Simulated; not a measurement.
# Run report: SnO, geometry relaxation (part 1 of 2)

The run: geometry relaxation of SnO (P4/nmm, 4 atoms in the cell). Method and program: DFT, PBEsol, plane waves, PAW, no spin polarisation.

The structure derives from an entry of the Crystallography Open Database. Figures and captions count atoms from 1; the log counts them from 0 in places.

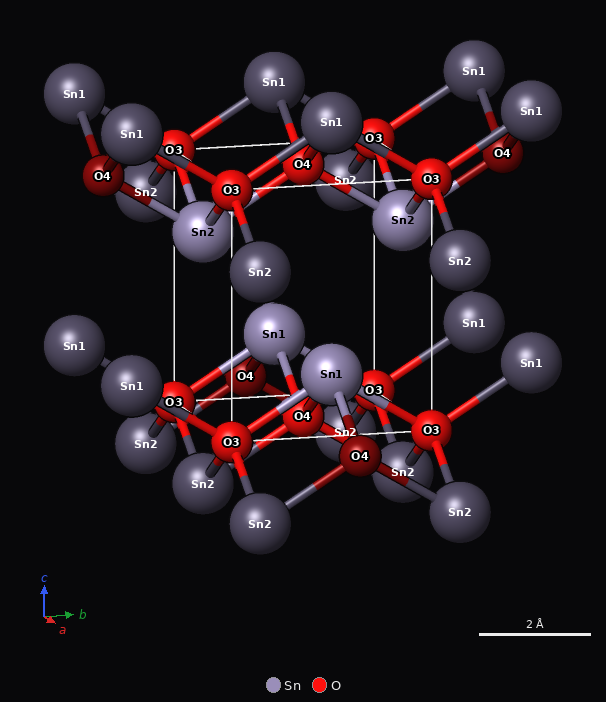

*The input geometry (ball-and-stick view of the cell of the calculation, seen slightly off an axis; neighbours outside the cell are drawn fainter; atoms are numbered from 1 in the order of the input).*

## Input
```yaml
crystal:
  lattice:
    - [3.7675269704, 0.0, 0.0]
    - [0.0, 3.7675269704, 0.0]
    - [0.0, 0.0, 4.6580395973]
  atoms:
    - { symbol: Sn, position: [0.0, 0.5, 0.2456735948] }
    - { symbol: Sn, position: [0.5, 0.0, 0.7543264052] }
    - { symbol: O, position: [0.0, 0.0, 0.0] }
    - { symbol: O, position: [0.5, 0.5, 0.0] }
kpoints:
  mp_grid: { grid: [12, 12, 10] }
hamiltonian:
  xc: pbesol
scf:
  occupations: { method: fermi_dirac, width: 0.15 }
  initial_density: { chi_scale: 0.0 }
output:
  forces: true
  eigenvalues: true
  stress: true
relax:
  adjacent_minimum: "off"
  f_tol: 0.001
  max_steps: 60
  cell: { stress_tol: 0.01 }
```

Hardware: 1 thread of Intel Xeon @ 2.70GHz, 189 GiB of memory available, shared host.

Command:
```bash
dft run input.yaml --threads 1 --pin off --max-ram 3072MiB --backend cpu --events-out ev --progress --plain --runs-dir out
```

## Output
```
band count auto-derived: 25 (N_el = 40.0; filled up to band 20; 24 by the electrons, moments and atoms)
Engine: dft, x86_64-unknown-linux-gnu
Pseudopotentials: kind: paw
Pseudopotential: Sn, paw, valence charge 14, recommended cutoff 420 eV (normal), Sn.paw
Pseudopotential: O, paw, valence charge 6, recommended cutoff 420 eV (normal), O.paw
Functional definition: PBEsol
  exchange = pbesol_x
  correlation = pbesol_c
Crystal: 4 atoms, lattice volume = 66.117 Å³
Basis set: ecut = 420 eV, 1279 PW (Γ), exchange–correlation on 54×54×64 points (8 copies of the dense FFT grid, shifted against one another)
Bands: 25, of which v1, the nominal top of the filled ones, is band 20 counted from 1 (19 counted from 0)
Symmetry: 16 space group operations
Space group: P4/nmm (ITA 129), of the structure as read, at distance tolerance 4.0e-5 Å
k-points: 168 of 1440
Non-local potential: Sn, projectors of the file, l = 0: 2, l = 1: 2, l = 2: 2, l = 3: 2
Non-local potential: O, projectors of the file, l = 0: 2, l = 1: 2, l = 2: 1
PAW form: soft (Blöchl's): semilocal exchange-correlation on the pseudo side does not see the compensation charge
PAW frozen core: Sn, regenerated for the run's functional, and the local potential with it (the file was generated under x = pbe(κ = 0.804, μ = 0.2195149727645171), c = pbe(β = 0.06672455060314922))
PAW frozen core: O, regenerated for the run's functional, and the local potential with it (the file was generated under x = pbe(κ = 0.804, μ = 0.2195149727645171), c = pbe(β = 0.06672455060314922))
PAW one-centre angular grid: Sn, 590 points (default); XC on 64 Gauss nodes
PAW one-centre angular grid: O, 110 points (default); XC on 64 Gauss nodes
Initial density: superposition of atomic densities (chi_scale 0, normalization cell)
Initial wavefunctions: pseudopotential atomic-orbital guess
Functional: x = pbesol(κ = 0.804, μ = 0.12345679012345678), c = pbesol(β = 0.046)
SCF iter   1: F=—  HF=-13024.526685 eV  |F-HF|=—  |Δ(HF+E_count)|=         —  Δρ=1.25e-1  dr2=1.19e1  ethr=3.10e-3  ⟨swp⟩=5.9  Hψ=17919  notcnv=0
preconditioner: auto → Resta (q_TF=auto, 2.509 Å⁻¹)  ε∞=3.3  [insulator: Δε(μ)=0.534 eV  Ē_g=18.980 eV  σ=0.150 eV  W_gap=0.65  n_scr=18 (ndim 8)  ℏωp=28.9 eV  f_vac=0.000  D(μ)=0.05/eV (n_scr^D=0)  ε∞_Penn≈3.3]
SCF iter   2: F=—  HF=-13021.627592 eV  |F-HF|=—  |Δ(HF+E_count)|=    2.90e0  Δρ=5.53e-2  dr2=8.66e-1  ethr=3.10e-3  ⟨swp⟩=3.4  Hψ=8933  notcnv=0
preconditioner: auto → Kerker (q_TF=auto, 2.509 Å⁻¹)  [metal: Δε(μ)=0.063 eV  Ē_g=18.749 eV  σ=0.150 eV  W_gap=0.11  n_scr=18 (ndim 8)  ℏωp=28.9 eV  f_vac=0.000  D(μ)=0.29/eV (n_scr^D=0)]
SCF iter   3: F=—  HF=-13021.453515 eV  |F-HF|=—  |Δ(HF+E_count)|=   1.74e-1  Δρ=2.29e-2  dr2=2.11e-1  ethr=2.17e-3  ⟨swp⟩=2.2  Hψ=7231  notcnv=0
SCF iter   4: F=—  HF=-13021.409822 eV  |F-HF|=—  |Δ(HF+E_count)|=   4.37e-2  Δρ=2.78e-3  dr2=4.43e-3  ethr=5.28e-4  ⟨swp⟩=2.9  Hψ=7097  notcnv=0
SCF iter   5: F=—  HF=-13021.410951 eV  |F-HF|=—  |Δ(HF+E_count)|=   1.13e-3  Δρ=8.92e-4  dr2=6.18e-4  ethr=1.11e-5  ⟨swp⟩=2.4  Hψ=6412  notcnv=0
SCF iter   6: F=—  HF=-13021.411367 eV  |F-HF|=—  |Δ(HF+E_count)|=   4.16e-4  Δρ=2.89e-4  dr2=8.10e-5  ethr=1.55e-6  ⟨swp⟩=2.2  Hψ=5560  notcnv=0
SCF iter   7: F=—  HF=-13021.411349 eV  |F-HF|=—  |Δ(HF+E_count)|=   1.83e-5  Δρ=1.21e-4  dr2=1.39e-5  ethr=2.03e-7  ⟨swp⟩=2.6  Hψ=7122  notcnv=0
SCF iter   8: F=—  HF=-13021.411347 eV  |F-HF|=—  |Δ(HF+E_count)|=   2.32e-6  Δρ=2.76e-5  dr2=8.97e-7  ethr=3.49e-8  ⟨swp⟩=2.5  Hψ=7176  notcnv=0
SCF iter   9: F=-13021.411347 eV  HF=-13021.411347 eV  |F-HF|=2.69e-8  |Δ(HF+E_count)|=   9.51e-8  Δρ=6.99e-6  dr2=4.64e-8  ethr=2.50e-10  ⟨swp⟩=7.8  Hψ=21246  notcnv=0
SCF 1 converged in 9 iterations: F = -13021.411347 eV  dr2 = 4.64e-8
  greatest PAW one-centre occupation: 0.994 electrons in one spin orbital (limit 2), on the Sn atom at site 1 (counted from 0), in its partial waves of l = 2
relax step   1: F+E_penalty+E_count = -13021.41134653 eV  Δ(F+E_penalty+E_count) = +0.000e0 eV  max|allowed force component| = 3.550e-1 eV/Å  Δτ_max = 0.0000 Å  P = +2.875 GPa  Ω = 66.117 Å³  (9 SCF iters, dr2 threshold 1.00e-7 eV, accepted)
Crystal: 4 atoms, lattice volume = 68.309 Å³
Basis set: ecut = 420 eV, 1327 PW (Γ), exchange–correlation on 54×54×64 points (8 copies of the dense FFT grid, shifted against one another)
Initial density: handed on by an earlier stage of this run
Initial wavefunctions: those handed on with the density
iter 1 solved again at ethr=2.36e-5 eV; its pass at ethr=3.10e-3 eV (dr2=9.42e-3 eV) is discarded
SCF iter   1: F=—  HF=-13021.421701 eV  |F-HF|=—  |Δ(HF+E_count)|=         —  Δρ=3.92e-3  dr2=9.72e-3  ethr=2.36e-5  ⟨swp⟩=1.2  Hψ=22800  notcnv=0
preconditioner: auto → Kerker (q_TF=auto, 2.495 Å⁻¹)  [metal: Δε(μ)=0.134 eV  Ē_g=18.657 eV  σ=0.150 eV  W_gap=0.22  n_scr=18 (ndim 8)  ℏωp=28.4 eV  f_vac=0.011  D(μ)=0.22/eV (n_scr^D=0)]
SCF iter   2: F=—  HF=-13021.419619 eV  |F-HF|=—  |Δ(HF+E_count)|=   2.08e-3  Δρ=1.28e-3  dr2=8.79e-4  ethr=2.36e-5  ⟨swp⟩=2.0  Hψ=5624  notcnv=0
SCF iter   3: F=—  HF=-13021.419622 eV  |F-HF|=—  |Δ(HF+E_count)|=   3.69e-6  Δρ=7.41e-4  dr2=4.30e-4  ethr=2.20e-6  ⟨swp⟩=1.0  Hψ=4200  notcnv=0
SCF iter   4: F=—  HF=-13021.419621 eV  |F-HF|=—  |Δ(HF+E_count)|=   1.03e-6  Δρ=1.54e-4  dr2=4.02e-5  ethr=1.07e-6  ⟨swp⟩=1.7  Hψ=5048  notcnv=0
SCF iter   5: F=—  HF=-13021.419576 eV  |F-HF|=—  |Δ(HF+E_count)|=   4.55e-5  Δρ=4.29e-5  dr2=2.41e-6  ethr=1.01e-7  ⟨swp⟩=2.2  Hψ=6083  notcnv=0
SCF iter   6: F=-13021.419576 eV  HF=-13021.419576 eV  |F-HF|=6.06e-8  |Δ(HF+E_count)|=   1.90e-7  Δρ=1.32e-5  dr2=1.75e-7  ethr=1.00e-9  ⟨swp⟩=6.8  Hψ=19981  notcnv=0
SCF 2 converged in 6 iterations: F = -13021.419576 eV  dr2 = 1.75e-7
relax step   2: F+E_penalty+E_count = -13021.41957573 eV  Δ(F+E_penalty+E_count) = -8.229e-3 eV  max|allowed force component| = 1.134e-2 eV/Å  Δτ_max = 0.0068 Å  P = -0.097 GPa  Ω = 68.309 Å³  energy of the carried Pulay correction = -7.246e-3 eV  (6 SCF iters, dr2 threshold 4.00e-7 eV, accepted)
Crystal: 4 atoms, lattice volume = 68.084 Å³
Basis set: ecut = 420 eV, 1311 PW (Γ), exchange–correlation on 54×54×64 points (8 copies of the dense FFT grid, shifted against one another)
iter 1 solved again at ethr=1.82e-7 eV; its pass at ethr=3.10e-3 eV (dr2=7.29e-5 eV) is discarded
SCF iter   1: F=—  HF=-13021.420550 eV  |F-HF|=—  |Δ(HF+E_count)|=         —  Δρ=3.80e-4  dr2=1.12e-4  ethr=1.82e-7  ⟨swp⟩=3.0  Hψ=23724  notcnv=0
preconditioner: auto → Kerker (q_TF=auto, 2.497 Å⁻¹)  [metal: Δε(μ)=0.135 eV  Ē_g=18.661 eV  σ=0.150 eV  W_gap=0.22  n_scr=18 (ndim 8)  ℏωp=28.5 eV  f_vac=0.009  D(μ)=0.22/eV (n_scr^D=0)]
SCF iter   2: F=—  HF=-13021.420487 eV  |F-HF|=—  |Δ(HF+E_count)|=   6.32e-5  Δρ=2.16e-4  dr2=2.61e-5  ethr=1.82e-7  ⟨swp⟩=2.0  Hψ=5206  notcnv=0
SCF iter   3: F=—  HF=-13021.420483 eV  |F-HF|=—  |Δ(HF+E_count)|=   4.59e-6  Δρ=9.26e-5  dr2=7.82e-6  ethr=6.52e-8  ⟨swp⟩=1.9  Hψ=5635  notcnv=0
SCF iter   4: F=—  HF=-13021.420481 eV  |F-HF|=—  |Δ(HF+E_count)|=   1.45e-6  Δρ=2.11e-5  dr2=2.63e-7  ethr=1.96e-8  ⟨swp⟩=2.6  Hψ=5583  notcnv=0
SCF iter   5: F=-13021.420481 eV  HF=-13021.420481 eV  |F-HF|=9.90e-9  |Δ(HF+E_count)|=   5.06e-8  Δρ=4.81e-6  dr2=2.00e-8  ethr=3.81e-10  ⟨swp⟩=5.8  Hψ=16387  notcnv=0
SCF 3 converged in 5 iterations: F = -13021.420481 eV  dr2 = 2.00e-8
relax step   3: F+E_penalty+E_count = -13021.42048131 eV  Δ(F+E_penalty+E_count) = -9.056e-4 eV  max|allowed force component| = 5.290e-3 eV/Å  Δτ_max = 0.0030 Å  P = -0.011 GPa  Ω = 68.084 Å³  energy of the carried Pulay correction = -6.513e-3 eV  (5 SCF iters, dr2 threshold 1.52e-7 eV, accepted)
Crystal: 4 atoms, lattice volume = 68.116 Å³
iter 1 solved again at ethr=1.37e-8 eV; its pass at ethr=3.10e-3 eV (dr2=5.47e-6 eV) is discarded
SCF iter   1: F=—  HF=-13021.420418 eV  |F-HF|=—  |Δ(HF+E_count)|=         —  Δρ=9.26e-5  dr2=6.37e-6  ethr=1.37e-8  ⟨swp⟩=2.0  Hψ=21758  notcnv=0
preconditioner: auto → Kerker (q_TF=auto, 2.497 Å⁻¹)  [metal: Δε(μ)=0.141 eV  Ē_g=18.663 eV  σ=0.150 eV  W_gap=0.23  n_scr=18 (ndim 8)  ℏωp=28.5 eV  f_vac=0.009  D(μ)=0.22/eV (n_scr^D=0)]
SCF iter   2: F=—  HF=-13021.420374 eV  |F-HF|=—  |Δ(HF+E_count)|=   4.40e-5  Δρ=5.73e-5  dr2=2.47e-6  ethr=1.37e-8  ⟨swp⟩=1.0  Hψ=4203  notcnv=0
SCF iter   3: F=—  HF=-13021.420372 eV  |F-HF|=—  |Δ(HF+E_count)|=   1.20e-6  Δρ=2.03e-5  dr2=5.64e-7  ethr=6.18e-9  ⟨swp⟩=2.9  Hψ=6766  notcnv=0
SCF iter   4: F=—  HF=-13021.420372 eV  |F-HF|=—  |Δ(HF+E_count)|=   1.26e-7  Δρ=7.26e-6  dr2=4.57e-8  ethr=1.41e-9  ⟨swp⟩=2.2  Hψ=5259  notcnv=0
SCF iter   5: F=—  HF=-13021.420372 eV  |F-HF|=—  |Δ(HF+E_count)|=   4.23e-9  Δρ=2.80e-6  dr2=8.77e-9  ethr=1.14e-10  ⟨swp⟩=2.7  Hψ=7399  notcnv=0
SCF iter   6: F=-13021.420372 eV  HF=-13021.420372 eV  |F-HF|=6.18e-11  |Δ(HF+E_count)|=  8.33e-10  Δρ=6.48e-7  dr2=3.56e-10  ethr=4.37e-12  ⟨swp⟩=5.3  Hψ=15373  notcnv=0
SCF 4 converged in 6 iterations: F = -13021.420372 eV  dr2 = 3.56e-10
relax step   4: F+E_penalty+E_count = -13021.42037220 eV  Δ(F+E_penalty+E_count) = +1.091e-4 eV  max|allowed force component| = 7.749e-3 eV/Å  Δτ_max = 0.0010 Å  P = +0.005 GPa  Ω = 68.116 Å³  energy of the carried Pulay correction = -6.619e-3 eV  (6 SCF iters, dr2 threshold 1.75e-9 eV, rejected (line search))
Crystal: 4 atoms, lattice volume = 68.092 Å³
iter 1 solved again at ethr=6.11e-9 eV; its pass at ethr=3.10e-3 eV (dr2=2.44e-6 eV) is discarded
SCF iter   1: F=—  HF=-13021.420500 eV  |F-HF|=—  |Δ(HF+E_count)|=         —  Δρ=6.13e-5  dr2=2.88e-6  ethr=6.11e-9  ⟨swp⟩=2.0  Hψ=21838  notcnv=0
preconditioner: auto → Kerker (q_TF=auto, 2.497 Å⁻¹)  [metal: Δε(μ)=0.137 eV  Ē_g=18.663 eV  σ=0.150 eV  W_gap=0.22  n_scr=18 (ndim 8)  ℏωp=28.5 eV  f_vac=0.009  D(μ)=0.22/eV (n_scr^D=0)]
SCF iter   2: F=—  HF=-13021.420456 eV  |F-HF|=—  |Δ(HF+E_count)|=   4.39e-5  Δρ=3.74e-5  dr2=9.86e-7  ethr=6.11e-9  ⟨swp⟩=1.4  Hψ=4313  notcnv=0
SCF iter   3: F=—  HF=-13021.420456 eV  |F-HF|=—  |Δ(HF+E_count)|=   2.81e-7  Δρ=1.40e-5  dr2=2.83e-7  ethr=2.47e-9  ⟨swp⟩=2.7  Hψ=6186  notcnv=0
SCF iter   4: F=—  HF=-13021.420455 eV  |F-HF|=—  |Δ(HF+E_count)|=   7.00e-8  Δρ=4.70e-6  dr2=2.05e-8  ethr=7.08e-10  ⟨swp⟩=2.2  Hψ=5075  notcnv=0
SCF iter   5: F=—  HF=-13021.420455 eV  |F-HF|=—  |Δ(HF+E_count)|=   1.72e-9  Δρ=1.47e-6  dr2=2.51e-9  ethr=5.12e-11  ⟨swp⟩=2.8  Hψ=7767  notcnv=0
SCF iter   6: F=—  HF=-13021.420455 eV  |F-HF|=—  |Δ(HF+E_count)|=  1.04e-10  Δρ=4.47e-7  dr2=1.85e-10  ethr=6.27e-12  ⟨swp⟩=3.0  Hψ=7639  notcnv=0
SCF iter   7: F=—  HF=-13021.420455 eV  |F-HF|=—  |Δ(HF+E_count)|=  5.09e-11  Δρ=1.14e-7  dr2=1.04e-11  ethr=1.00e-12  ⟨swp⟩=1.7  Hψ=4843  notcnv=0
SCF iter   8: F=-13021.420455 eV  HF=-13021.420455 eV  |F-HF|=1.82e-12  |Δ(HF+E_count)|=  1.82e-12  Δρ=3.37e-8  dr2=6.08e-13  ethr=1.00e-12  ⟨swp⟩=6.0  Hψ=17311  notcnv=0
SCF 5 converged in 8 iterations: F = -13021.420455 eV  dr2 = 6.08e-13
relax step   5: F+E_penalty+E_count = -13021.42045550 eV  Δ(F+E_penalty+E_count) = +2.582e-5 eV  max|allowed force component| = 7.361e-5 eV/Å  Δτ_max = 0.0004 Å  P = -0.001 GPa  Ω = 68.092 Å³  energy of the carried Pulay correction = -6.540e-3 eV  (8 SCF iters, accepted)
Initial wavefunctions: pseudopotential atomic-orbital guess (no wavefunctions were taken with the density)
iter 1 solved again at ethr=8.57e-8 eV; its pass at ethr=3.10e-3 eV (dr2=3.43e-5 eV) is discarded
SCF iter   1: F=—  HF=-13021.427883 eV  |F-HF|=—  |Δ(HF+E_count)|=         —  Δρ=2.58e-4  dr2=5.98e-6  ethr=8.57e-8  ⟨swp⟩=3.3  Hψ=29930  notcnv=0
SCF iter   2: F=—  HF=-13021.427867 eV  |F-HF|=—  |Δ(HF+E_count)|=   1.66e-5  Δρ=1.25e-4  dr2=1.69e-6  ethr=1.49e-8  ⟨swp⟩=2.0  Hψ=5875  notcnv=0
SCF iter   3: F=—  HF=-13021.427875 eV  |F-HF|=—  |Δ(HF+E_count)|=   8.56e-6  Δρ=5.16e-5  dr2=2.31e-7  ethr=4.23e-9  ⟨swp⟩=1.1  Hψ=4211  notcnv=0
SCF iter   4: F=—  HF=-13021.427877 eV  |F-HF|=—  |Δ(HF+E_count)|=   1.51e-6  Δρ=1.60e-6  dr2=8.65e-10  ethr=5.77e-10  ⟨swp⟩=2.0  Hψ=5825  notcnv=0
SCF iter   5: F=—  HF=-13021.427877 eV  |F-HF|=—  |Δ(HF+E_count)|=   1.15e-9  Δρ=2.80e-7  dr2=8.17e-11  ethr=2.16e-12  ⟨swp⟩=2.8  Hψ=8385  notcnv=0
SCF iter   6: F=—  HF=-13021.427877 eV  |F-HF|=—  |Δ(HF+E_count)|=  2.18e-11  Δρ=1.28e-7  dr2=1.72e-11  ethr=1.00e-12  ⟨swp⟩=1.0  Hψ=4240  notcnv=0
SCF iter   7: F=-13021.427877 eV  HF=-13021.427877 eV  |F-HF|=1.09e-11  |Δ(HF+E_count)|=  3.64e-12  Δρ=3.13e-8  dr2=1.05e-12  ethr=1.00e-12  ⟨swp⟩=5.3  Hψ=18239  notcnv=0
SCF 6 converged in 7 iterations: F = -13021.427877 eV  dr2 = 1.05e-12
relax step   6: F+E_penalty+E_count = -13021.42787677 eV  Δ(F+E_penalty+E_count) = -7.421e-3 eV  max|allowed force component| = 1.464e-3 eV/Å  Δτ_max = 0.0000 Å  P = +0.141 GPa  Ω = 68.092 Å³  stress off target by 1.48e-1 GPa  SCF on the basis re-selected at this cell (its energy is not comparable with the rows above)  (7 SCF iters)
basis re-selected at this cell: Δ(F+E_penalty+E_count) = -7.421e-3 eV, ΔP = +0.141 GPa vs the last step (what re-selecting the basis moved, of the pressure what is left beyond the Pulay correction that the steps carried, after the strain that the cell walked since its last selection, with what the two solves' SCF thresholds leave and, on support functions, any second-order correction that the steps lacked; it is no measure of the basis error at this ecutwfc). This SCF's stress stands 1.48e-1 GPa from its target on what of the cell is left free (relax.cell.stress_tol is 1.00e-2 GPa) and its largest allowed force component is 1.46e-3 eV/Å (relax.f_tol is 1.00e-3 eV/Å): not within both, so this SCF does not close the relaxation
Crystal: 4 atoms, lattice volume = 68.333 Å³
iter 1 solved again at ethr=2.29e-7 eV; its pass at ethr=3.10e-3 eV (dr2=9.17e-5 eV) is discarded
SCF iter   1: F=—  HF=-13021.427308 eV  |F-HF|=—  |Δ(HF+E_count)|=         —  Δρ=3.74e-4  dr2=1.14e-4  ethr=2.29e-7  ⟨swp⟩=3.1  Hψ=22947  notcnv=0
preconditioner: auto → Kerker (q_TF=auto, 2.495 Å⁻¹)  [metal: Δε(μ)=0.153 eV  Ē_g=18.653 eV  σ=0.150 eV  W_gap=0.25  n_scr=18 (ndim 8)  ℏωp=28.4 eV  f_vac=0.009  D(μ)=0.22/eV (n_scr^D=0)]
SCF iter   2: F=—  HF=-13021.427286 eV  |F-HF|=—  |Δ(HF+E_count)|=   2.18e-5  Δρ=1.90e-4  dr2=1.71e-5  ethr=2.29e-7  ⟨swp⟩=2.0  Hψ=5312  notcnv=0
SCF iter   3: F=—  HF=-13021.427239 eV  |F-HF|=—  |Δ(HF+E_count)|=   4.66e-5  Δρ=9.22e-5  dr2=6.20e-6  ethr=4.29e-8  ⟨swp⟩=1.0  Hψ=4203  notcnv=0
SCF iter   4: F=—  HF=-13021.427238 eV  |F-HF|=—  |Δ(HF+E_count)|=   1.59e-6  Δρ=1.38e-5  dr2=1.31e-7  ethr=1.55e-8  ⟨swp⟩=2.5  Hψ=5841  notcnv=0
SCF iter   5: F=-13021.427238 eV  HF=-13021.427238 eV  |F-HF|=2.21e-9  |Δ(HF+E_count)|=   4.09e-9  Δρ=3.67e-6  dr2=1.63e-8  ethr=1.36e-10  ⟨swp⟩=5.7  Hψ=17714  notcnv=0
SCF 7 converged in 5 iterations: F = -13021.427238 eV  dr2 = 1.63e-8
relax step   7: F+E_penalty+E_count = -13021.42723773 eV  Δ(F+E_penalty+E_count) = +6.390e-4 eV  max|allowed force component| = 8.068e-4 eV/Å  Δτ_max = 0.0032 Å  P = +0.022 GPa  Ω = 68.333 Å³  energy of the carried Pulay correction = -7.650e-4 eV  (5 SCF iters, dr2 threshold 5.45e-8 eV, accepted)
Crystal: 4 atoms, lattice volume = 68.364 Å³
iter 1 solved again at ethr=3.91e-9 eV; its pass at ethr=3.10e-3 eV (dr2=1.56e-6 eV) is discarded
SCF iter   1: F=—  HF=-13021.427182 eV  |F-HF|=—  |Δ(HF+E_count)|=         —  Δρ=4.94e-5  dr2=1.88e-6  ethr=3.91e-9  ⟨swp⟩=2.1  Hψ=21858  notcnv=0
preconditioner: auto → Kerker (q_TF=auto, 2.495 Å⁻¹)  [metal: Δε(μ)=0.153 eV  Ē_g=18.650 eV  σ=0.150 eV  W_gap=0.25  n_scr=18 (ndim 8)  ℏωp=28.4 eV  f_vac=0.009  D(μ)=0.21/eV (n_scr^D=0)]
SCF iter   2: F=—  HF=-13021.427139 eV  |F-HF|=—  |Δ(HF+E_count)|=   4.27e-5  Δρ=2.13e-5  dr2=2.00e-7  ethr=3.91e-9  ⟨swp⟩=2.0  Hψ=5499  notcnv=0
SCF iter   3: F=—  HF=-13021.427139 eV  |F-HF|=—  |Δ(HF+E_count)|=   3.34e-8  Δρ=1.12e-5  dr2=7.96e-8  ethr=5.01e-10  ⟨swp⟩=1.0  Hψ=4200  notcnv=0
SCF iter   4: F=—  HF=-13021.427139 eV  |F-HF|=—  |Δ(HF+E_count)|=   1.98e-8  Δρ=1.55e-6  dr2=1.99e-9  ethr=1.99e-10  ⟨swp⟩=2.5  Hψ=5554  notcnv=0
SCF iter   5: F=-13021.427139 eV  HF=-13021.427139 eV  |F-HF|=5.46e-12  |Δ(HF+E_count)|=  1.09e-11  Δρ=4.09e-7  dr2=2.01e-10  ethr=3.60e-12  ⟨swp⟩=4.9  Hψ=14874  notcnv=0
SCF 8 converged in 5 iterations: F = -13021.427139 eV  dr2 = 2.01e-10
relax step   8: F+E_penalty+E_count = -13021.42713909 eV  Δ(F+E_penalty+E_count) = +9.863e-5 eV  max|allowed force component| = 1.165e-4 eV/Å  Δτ_max = 0.0003 Å  P = +0.001 GPa  Ω = 68.364 Å³  energy of the carried Pulay correction = -8.654e-4 eV  (5 SCF iters, dr2 threshold 1.44e-9 eV, accepted)
iter 1 solved again at ethr=9.15e-8 eV; its pass at ethr=3.10e-3 eV (dr2=3.66e-5 eV) is discarded
```

Run time: the run behind this (4 atoms in its input) took 2.8 min on one thread of Intel Xeon at 2.7 GHz. The machine was shared, and the program was a development build.
